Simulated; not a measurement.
# Band structure of HfO₂ by LDA and r²SCAN

HfO₂ in the cubic space group Fm3̄m, a = 5.115 Å. The same cell and path were run with LDA and r²SCAN. Each set has its zero at its own valence-band top.

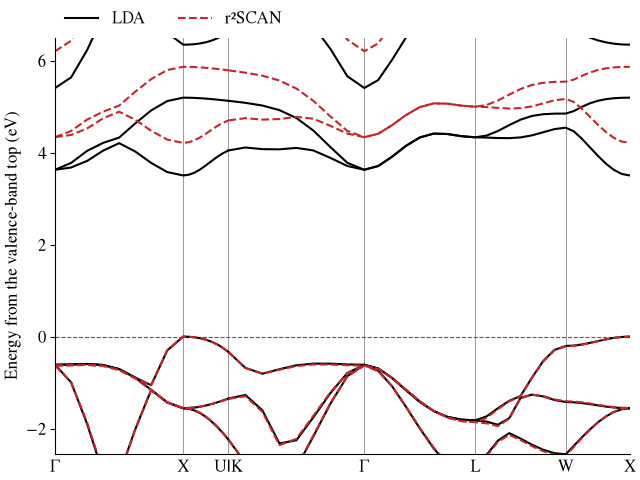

```
functional  gap on the path (eV)  smallest vertical gap (eV)  valence top  conduction bottom
       LDA                  3.50                        3.50            X                  X
    r²SCAN                  4.21                        4.21            X                  X
```

r²SCAN gives the widest gap on this path, 4.21 eV, and LDA the narrowest, 3.50 eV: 0.71 eV apart. Both band edges stay at the same points. No spin–orbit coupling is included, which for Hf changes the bands noticeably. Pure HfO₂ takes this form only at high temperature.

Unless a measurement is named, the values are calculated.

What the underlying runs cost (HfO2, 3 atoms, k-mesh 8×8×8), all on 2 threads of Arm Neoverse V2, shared host:

| run | level | cutoff | dense mesh | wall time |
| --- | --- | --- | --- | --- |
| SCF | LDA | 420 eV | – | 0.96 s |
| SCF, dense-mesh levels and bands, from a saved state | LDA | 420 eV | 20×20×20 | 3.9 s |
| SCF | r2SCAN | 500 eV | – | 2.1 s |
| SCF, dense-mesh levels and bands, from a saved state | r2SCAN | 500 eV | 18×18×18 | 6.7 s |
